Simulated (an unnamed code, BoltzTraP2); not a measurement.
# Carriers in ZnBr2, part 3 of 4

Aim: where do the bands of ZnBr2 have their extrema, how heavy are electrons and holes, and what Seebeck coefficient follows?

unnamed code; DFT PBEsol, scalar-relativistic, plane waves, PAW.

So far, gap on the ground-state mesh (eV): step 2 (a first look on a coarse mesh) 3.07; step 3 (relaxing cell and atoms, smearing width 0.02 eV) 3.22; step 4 (relaxing cell and atoms, k-mesh 8×8×4, smearing width 0.02 eV) 3.21.

## (5) Tight relaxation

The runs that follow take small differences, which need a base closer to rest than an ordinary relaxation gives.

File input.yaml:

```yaml
crystal:
  lattice:
    - [3.2116424811, -1.8589165622, -0.2000229791]
    - [3.2116424811, 1.8589165622, -0.2000229791]
    - [-1.7009865356, 0.0, 6.6749081258]
  atoms:
    - { symbol: Zn, position: [0.0, 0.0, 0.0] }
    - { symbol: Br, position: [0.2597843213, 0.2597843213, 0.7761181195] }
    - { symbol: Br, position: [0.7402156787, 0.7402156787, 0.2238818805] }
kpoints:
  mp_grid: { grid: [8, 8, 4] }
hamiltonian:
  xc: pbesol
scf:
  occupations: { method: fixed }
output:
  forces: true
  stress: true
  eigenvalues: true
relax:
  adjacent_minimum: "off"
  f_tol: 0.001
  max_steps: 60
  cell: { stress_tol: 0.01 }
```

The run is started by

```console
$ dft run input.yaml --threads 2 --pin off --max-ram 5120MiB --backend cpu --events-out ev --progress --plain --runs-dir out
```

Numbers of over 12 decimals in the logs are rounded to 6 here.

The log of the run:

```text
[...]
Crystal: 3 atoms, lattice volume = 78.436 Å³
Basis set: ecut = 420 eV, 1537 PW (Γ), exchange–correlation on 50×50×96 points (8 copies of the dense FFT grid, shifted against one another)
Bands: 17, of which v1, the nominal top of the filled ones, is band 13 counted from 1 (12 counted from 0)
Symmetry: 4 space group operations
[...]
k-points: 78 of 256
[...]
--- Relaxed structure (6 steps of the walk, 6 accepted, 1 SCFs on fresh bases) ---
[...]
cell:  # Å, volume = 78.0946 Å³
    - [3.211232, -1.857685, -0.206863]
    - [3.211232, 1.857685, -0.206863]
    - [-1.716155, 2.5770914148863605e-18, 6.656116]
  atoms:
    - { symbol: Zn, position: [0, 0, 0] }
    - { symbol: Br, position: [0.258614, 0.258614, 0.775224] }
    - { symbol: Br, position: [0.741386, 0.741386, 0.224776] }
[key lines of the parts left out:]
SCF converged after 6 iterations
Free energy (F): -8756.290925 eV
Fermi energy:    3.236565 eV
P = ⅓ Tr σ = -0.0006 GPa (-0.006 kbar)
```

Run time: 18 s. Hardware: 2 threads of Arm Neoverse V2, shared host; peak memory 0.4 GiB.

Step by step:

```
step  energy less that of the first step (eV)  largest force component (eV/Å)  pressure (GPa)  volume (Å³)
   1                                   0.0000                          0.0009           -0.03        78.44
   2                                   0.0000                          0.0044           -0.01        78.31
   3                                  -0.0001                          0.0015            0.01        78.29
   4                                  -0.0001                          0.0015            0.01        78.26
   5                                  -0.0001                          0.0002            0.00        78.19
   6                                  -0.0001                          0.0004            0.00        78.09
  7*                                   0.0000                          0.0004            0.00        78.09
```

Relaxation steps marked * repeat the geometry before them on a plane-wave basis chosen anew for their cell, so energy and pressure can jump there.

The run keeps the 4 symmetry operations that it works with, so distortions that break them were not tested.

```csv
cell as run,before,after,change
a (Å),3.716,3.716,-0.0 %
b (Å),3.716,3.716,-0.0 %
c (Å),6.888,6.874,-0.2 %
α (°),105.40,105.65,+0.2 %
β (°),105.40,105.65,+0.2 %
γ (°),60.03,60.00,-0.1 %
volume (Å³/atom),26.15,26.03,-0.4 %
```

The relaxed structure:

```xyz
3
Lattice="3.2112 -1.8577 -0.2069 3.2112 1.8577 -0.2069 -1.7162 0.0000 6.6561" Properties=species:S:1:pos:R:3 pbc="T T T"
Zn    0.0000    0.0000    0.0000
Br    0.3305    0.0000    5.0530
Br    4.3758    0.0000    1.1894
```

Numbers from this step:

- pressure: -6.04e-4 GPa
- volume per atom: 26.03 Å³
- VBM k: 0.125, 0.125, 0.25
- gap on the ground-state mesh: 3.205 eV
- direct gap on the ground-state mesh: 3.292 eV

The cell shrank by 0.4 % in volume. From the first step to the last the energy fell by 0.000 eV, across changes of basis, and the largest move was 0.008 Å (Br2 and 1 other atom alike).

## (6) Bands over the whole zone

Transport needs the bands over the whole zone. They are solved at fixed density on 14×14×6 points, with empty bands.

File input.yaml:

```yaml
crystal:
  lattice:
    - [3.2112317813, -1.857685453, -0.2068626565]
    - [3.2112317813, 1.857685453, -0.2068626565]
    - [-1.7161546028, 0.0, 6.6561163574]
  atoms:
    - { symbol: Zn, position: [0.0, 0.0, 0.0] }
    - { symbol: Br, position: [0.2586139765, 0.2586139765, 0.7752239056] }
    - { symbol: Br, position: [0.7413860235, 0.7413860235, 0.2247760944] }
kpoints:
  mp_grid: { grid: [8, 8, 4] }
  band_path:
    path:
      - [[0.0, 0.0, 0.0], [-0.34226567, 0.34226567, 0.0]]
      - [[-0.65773433, -0.34226567, 0.0], [-0.5, -0.5, 0.0], [0.0, 0.0, 0.0], [-0.5, -0.5, 0.5], [-0.68463493, -0.31536507, 0.5]]
      - [[-0.31536507, 0.31536507, 0.5], [0.0, 0.0, 0.5], [0.0, 0.0, 0.0]]
      - [[-0.5, 0.0, 0.5], [0.0, 0.0, 0.0], [-0.5, 0.0, 0.0]]
    npoints: 8
hamiltonian:
  xc: pbesol
scf:
  occupations: { method: gaussian, width: 0.01 }
  n_extra_bands: 9
output:
  eigenvalues: true
  boltztrap: { nscf_kmesh: [14, 14, 6] }
checkpoint:
  read: start.run
  write: ck
  compress: false
  write_wavefunctions: false
  write_every: 100000
```

The log of the run:

```text
Warning: checkpoint.read: basis.xc_grid differs: saved 2, current 1 (points along each axis for each point of the dense box; where the key is left out runs that use forces, runs that use the stress, dielectric runs by a finite field, finite-displacement phonons, runs of phonons.displacement_patterns under a GGA or a meta-GGA, phonons by method: dfpt, dielectric runs by the response, runs on support functions, runs on [...]
[...]
Crystal: 3 atoms, lattice volume = 78.095 Å³
Basis set: ecut = 420 eV, 1533 PW (Γ)
Bands: 22, of which v1, the nominal top of the filled ones, is band 13 counted from 1 (12 counted from 0)
Symmetry: 4 space group operations
[...]
k-points: 78 of 256
[...]
SCF iter   3: F=-8756.291008 eV  HF=-8756.291008 eV  |F-HF|=2.15e-10  |Δ(HF+E_count)|=  2.36e-11  Δρ=4.38e-7  dr2=6.73e-11  ethr=1.97e-12  ⟨swp⟩=1.0  Hψ=4510  notcnv=0
SCF 1 converged in 3 iterations: F = -8756.291008 eV  dr2 = 6.73e-11
[...]
NSCF: frozen V_eff on 76 k-points
[...]
SCF converged after 3 iterations
Free energy (F): -8756.291008 eV
[...]
Internal energy: -8756.291008 eV  (E = F + TS)
E sigma→0 (E₀):  -8756.291008 eV
Fermi energy:    4.839100 eV
[...]
--- Band table (eV; the first three rows and the last of 78) ---
  k-point 0: bands = [... 9 lower, 2.9028, 2.9030, 3.1604, 3.1606, 6.4526, 8.6367, 11.0778, 11.0802, ... 5 higher]
  k-point 1: bands = [... 9 lower, 2.8761, 2.8767, 3.1846, 3.1852, 6.9809, 8.6486, 11.1239, 11.1260, ... 5 higher]
  k-point 2: bands = [... 9 lower, 2.8531, 2.8541, 3.2051, 3.2061, 7.4930, 8.6379, 11.1725, 11.1743, ... 5 higher]
  k-point 77: bands = [... 9 lower, 1.3348, 1.5926, 2.4370, 2.9269, 6.9229, 9.6550, 11.3311, 11.4566, ... 5 higher]
```

The job ended after 11 s (2 threads; peak memory 0.48 GiB).

Numbers from this step:

```yaml
free_energy: -8756.2910 eV
energy_per_atom: -2918.7637 eV
```

The electronic bands at the labelled points (eV, zero at the Fermi level of the run; v1 is the highest filled band, c1 the lowest empty one):

```csv
point,v4,v3,v2,v1,c1,c2,c3,c4
Γ,-1.94,-1.94,-1.68,-1.68,1.61,3.80,6.24,6.24
C,-4.48,-4.01,-2.29,-2.27,2.71,5.60,6.23,7.82
jump to C2,-4.48,-4.01,-2.29,-2.27,2.71,5.60,6.23,7.82
Y2,-3.32,-3.32,-1.88,-1.79,1.60,4.27,5.67,6.62
Γ,-1.94,-1.94,-1.68,-1.68,1.61,3.80,6.24,6.24
M2,-3.50,-3.25,-2.40,-1.91,2.08,4.82,6.49,6.62
D,-4.40,-3.96,-2.28,-2.27,2.69,5.41,6.37,7.80
jump to D2,-4.40,-3.96,-2.28,-2.27,2.69,5.41,6.37,7.80
A,-1.99,-1.99,-1.63,-1.63,2.65,3.80,6.33,6.33
Γ,-1.94,-1.94,-1.68,-1.68,1.61,3.80,6.24,6.24
jump to L2,-3.32,-3.32,-1.88,-1.79,1.60,4.27,5.67,6.62
Γ,-1.94,-1.94,-1.68,-1.68,1.61,3.80,6.24,6.24
V2,-3.51,-3.25,-2.40,-1.91,2.08,4.81,6.50,6.61
```

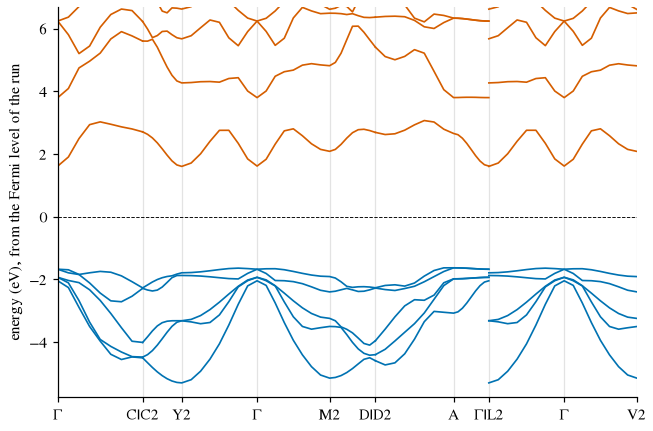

Electronic bands along the path; lines of filled and empty bands in two colours.

The path shows an indirect gap of 3.24 eV (valence top at A, conduction bottom at Y2). The least direct gap is 3.29 eV.

## (7) Locating the extrema

An extremum need not lie on a mesh point. Small steps around each candidate give slope and curvature, and a Newton step moves towards the true extremum.

input.yaml, the sections that differ from step 6:

```yaml
kpoints:
  mp_grid: { grid: [8, 8, 4] }
output:
  eigenvalues: true
  eigenstates:
    kpoints:
      - [0.142857143, 0.142857143, 0.333333333]
      - [0.178975095, 0.178975095, 0.314031086]
      - [0.121963044, 0.163751242, 0.333333333]
      - [0.140530479, 0.140530479, 0.408197219]
      - [0.153622033, 0.18317075, 0.319684584]
      - [0.18317075, 0.153622033, 0.319684584]
      - [0.166751192, 0.166751192, 0.372621345]
      - [0.170041591, 0.170041591, 0.266747822]
      [... 30 more points cut here ...]
# crystal, hamiltonian, scf, checkpoint: as in step 6
```

The log of the run:

```text
[...]
Crystal: 3 atoms, lattice volume = 78.095 Å³
Basis set: ecut = 420 eV, 1533 PW (Γ)
Bands: 22, of which v1, the nominal top of the filled ones, is band 13 counted from 1 (12 counted from 0)
Symmetry: 4 space group operations
[...]
k-points: 78 of 256
[...]
SCF iter   3: F=-8756.291008 eV  HF=-8756.291008 eV  |F-HF|=2.15e-10  |Δ(HF+E_count)|=  2.36e-11  Δρ=4.38e-7  dr2=6.73e-11  ethr=1.97e-12  ⟨swp⟩=1.0  Hψ=4510  notcnv=0
SCF 1 converged in 3 iterations: F = -8756.291008 eV  dr2 = 6.73e-11
[...]
SCF converged after 3 iterations
Free energy (F): -8756.291008 eV
[...]
Internal energy: -8756.291008 eV  (E = F + TS)
E sigma→0 (E₀):  -8756.291008 eV
Fermi energy:    4.839100 eV
[...]
--- Band table (eV; the first three rows and the last of 78) ---
  k-point 0: bands = [... 9 lower, 2.9028, 2.9030, 3.1604, 3.1606, 6.4526, 8.6367, 11.0778, 11.0802, ... 5 higher]
  k-point 1: bands = [... 9 lower, 2.8761, 2.8767, 3.1846, 3.1852, 6.9809, 8.6486, 11.1239, 11.1260, ... 5 higher]
  k-point 2: bands = [... 9 lower, 2.8531, 2.8541, 3.2051, 3.2061, 7.4930, 8.6379, 11.1725, 11.1743, ... 5 higher]
  k-point 77: bands = [... 9 lower, 1.3348, 1.5926, 2.4370, 2.9269, 6.9229, 9.6550, 11.3311, 11.4566, ... 5 higher]
```

Wall time 3.5 s (2 threads); peak memory 0.38 GiB.

## (8) Search between mesh points

input.yaml, the sections that differ from step 7:

```yaml
output:
  eigenvalues: true
  eigenstates:
    kpoints:
      - [0.12077579, 0.12077579, 0.320715996]
      - [0.132815108, 0.132815108, 0.314281914]
      - [0.113811091, 0.12774049, 0.320715996]
      - [0.120000236, 0.120000236, 0.345670625]
      - [0.124364087, 0.13421366, 0.316166413]
      - [0.13421366, 0.124364087, 0.316166413]
      - [0.128740473, 0.128740473, 0.333812]
      - [0.129837273, 0.129837273, 0.298520826]
      [... 30 more points cut here ...]
# crystal, kpoints, hamiltonian, scf, checkpoint: as in step 7
```

The log of the run:

```text
[...]
Crystal: 3 atoms, lattice volume = 78.095 Å³
Basis set: ecut = 420 eV, 1533 PW (Γ)
Bands: 22, of which v1, the nominal top of the filled ones, is band 13 counted from 1 (12 counted from 0)
Symmetry: 4 space group operations
[...]
k-points: 78 of 256
[...]
--- Band table (eV; the first three rows and the last of 78) ---
  k-point 0: bands = [... 9 lower, 2.9028, 2.9030, 3.1604, 3.1606, 6.4526, 8.6367, 11.0778, 11.0802, ... 5 higher]
  k-point 1: bands = [... 9 lower, 2.8761, 2.8767, 3.1846, 3.1852, 6.9809, 8.6486, 11.1239, 11.1260, ... 5 higher]
  k-point 2: bands = [... 9 lower, 2.8531, 2.8541, 3.2051, 3.2061, 7.4930, 8.6379, 11.1725, 11.1743, ... 5 higher]
  k-point 77: bands = [... 9 lower, 1.3348, 1.5926, 2.4370, 2.9269, 6.9229, 9.6550, 11.3311, 11.4566, ... 5 higher]
[key lines of the parts left out:]
SCF converged after 3 iterations
Free energy (F): -8756.291008 eV
Fermi energy:    4.839100 eV
```

Run time: 3.5 s. Hardware: 2 threads; peak memory 0.38 GiB.

## (9) Curvature at the band edges

The curvature is taken from levels at small steps around each extremum, in 13 directions and at two step lengths.

input.yaml, the sections that differ from step 8:

```yaml
output:
  eigenvalues: true
  eigenstates:
    kpoints:
      - [-0.5, -0.5, 0.0]
      - [-0.495911333, -0.495911333, -0.002185076]
      - [-0.502365279, -0.497634721, 0.0]
      - [-0.500263386, -0.500263386, 0.008474831]
      - [-0.49878138, -0.495436371, -0.001545082]
      - [-0.495436371, -0.49878138, -0.001545082]
      - [-0.497295117, -0.497295117, 0.004447528]
      - [-0.496922634, -0.496922634, -0.007537692]
      [... 257 more points cut here ...]
# crystal, kpoints, hamiltonian, scf, checkpoint: as in step 8
```

The log of the run:

```text
[...]
Crystal: 3 atoms, lattice volume = 78.095 Å³
Basis set: ecut = 420 eV, 1533 PW (Γ)
Bands: 22, of which v1, the nominal top of the filled ones, is band 13 counted from 1 (12 counted from 0)
Symmetry: 4 space group operations
[...]
k-points: 78 of 256
[...]
SCF iter   3: F=-8756.291008 eV  HF=-8756.291008 eV  |F-HF|=2.15e-10  |Δ(HF+E_count)|=  2.36e-11  Δρ=4.38e-7  dr2=6.73e-11  ethr=1.97e-12  ⟨swp⟩=1.0  Hψ=4510  notcnv=0
SCF 1 converged in 3 iterations: F = -8756.291008 eV  dr2 = 6.73e-11
[...]
SCF converged after 3 iterations
Free energy (F): -8756.291008 eV
[...]
Internal energy: -8756.291008 eV  (E = F + TS)
E sigma→0 (E₀):  -8756.291008 eV
Fermi energy:    4.839100 eV
[...]
--- Band table (eV; the first three rows and the last of 78) ---
  k-point 0: bands = [... 9 lower, 2.9028, 2.9030, 3.1604, 3.1606, 6.4526, 8.6367, 11.0778, 11.0802, ... 5 higher]
  k-point 1: bands = [... 9 lower, 2.8761, 2.8767, 3.1846, 3.1852, 6.9809, 8.6486, 11.1239, 11.1260, ... 5 higher]
  k-point 2: bands = [... 9 lower, 2.8531, 2.8541, 3.2051, 3.2061, 7.4930, 8.6379, 11.1725, 11.1743, ... 5 higher]
  k-point 77: bands = [... 9 lower, 1.3348, 1.5926, 2.4370, 2.9269, 6.9229, 9.6550, 11.3311, 11.4566, ... 5 higher]
```

Wall time 8.8 s (2 threads); peak memory 0.45 GiB.

Numbers from this step:

```yaml
gap: 3.203 eV
least_direct_gap_at_the_extrema: 3.292 eV
```

Principal masses from central differences at 0.008 and 0.03 1/Å; none where several bands meet, where no mass tensor could be fitted or where the gap at the point is too small for a parabola. Band extrema:

```
      band             point      k1      k2       k3  valleys in the zone  degeneracy  E - E_VBM (eV)  direct gap there (eV)  m1 (m_e)  m2 (m_e)  m3 (m_e)  DOS mass of one valley (m_e)  conductivity mass (m_e)  non-parabolicity (1/eV)
conduction               Y_2    -0.5    -0.5        0                    1           1           3.203                  3.395     0.352     0.559     0.866                         0.554                    0.519                        -
conduction               L_2       0    -0.5     -0.5                    2           1           3.203                  3.395     0.352     0.559     0.869                         0.555                    0.519                        -
conduction                 Γ       0       0        0                    1           1           3.214                  3.292     0.246     0.246     0.319                         0.268                    0.266                        -
   valence  (0.12,0.12,0.31)  0.1224  0.1224   0.3119                    2           1               0                  4.503     0.379      3.38      6.31                          2.01                    0.969                        -
   valence    (0,0.12,-0.44)       0  0.1225  -0.4352                    4           1        -6.00e-4                  4.505     0.378      3.36      6.38                          2.01                    0.968                        -
```

Cartesian directions of the cell. Directional masses, by row:

```
      band             point  branch from the edge  offset from the edge (eV)  m along 100 (m_e)  m along 010 (m_e)  m along 001 (m_e)  m along 110 (m_e)  m along 101 (m_e)  m along 011 (m_e)  m along 111 (m_e)
conduction               Y_2                     1                          0              0.594              0.352              0.796              0.442              0.584              0.488              0.479
conduction               L_2                     1                          0              0.397              0.513              0.764              0.586              0.585              0.697              0.767
conduction                 Γ                     1                          0              0.246              0.246              0.319              0.246              0.283              0.278              0.269
   valence  (0.12,0.12,0.31)                     1                          0               3.37              0.378               6.24              0.683                4.1              0.715              0.959
   valence    (0,0.12,-0.44)                     1                          0              0.487               1.14               5.84               2.23               1.02               1.76               3.35
```

The refined gap is 3.203 eV, within a few meV of the value on the ground-state mesh.

[end of part 3 of 4]

[Launcher and loader lines and one remark on files are left out of these logs.]

[Logs are printed without paths, hosts, clocks, repeated set-up lines and the standing remarks that a program may print on its own settings, such as how far it seeks lower states.]

[Hosts, paths, dates, database ids (printed as entryN), source tags and the programs' standing remarks are cut or masked in the printed files.]
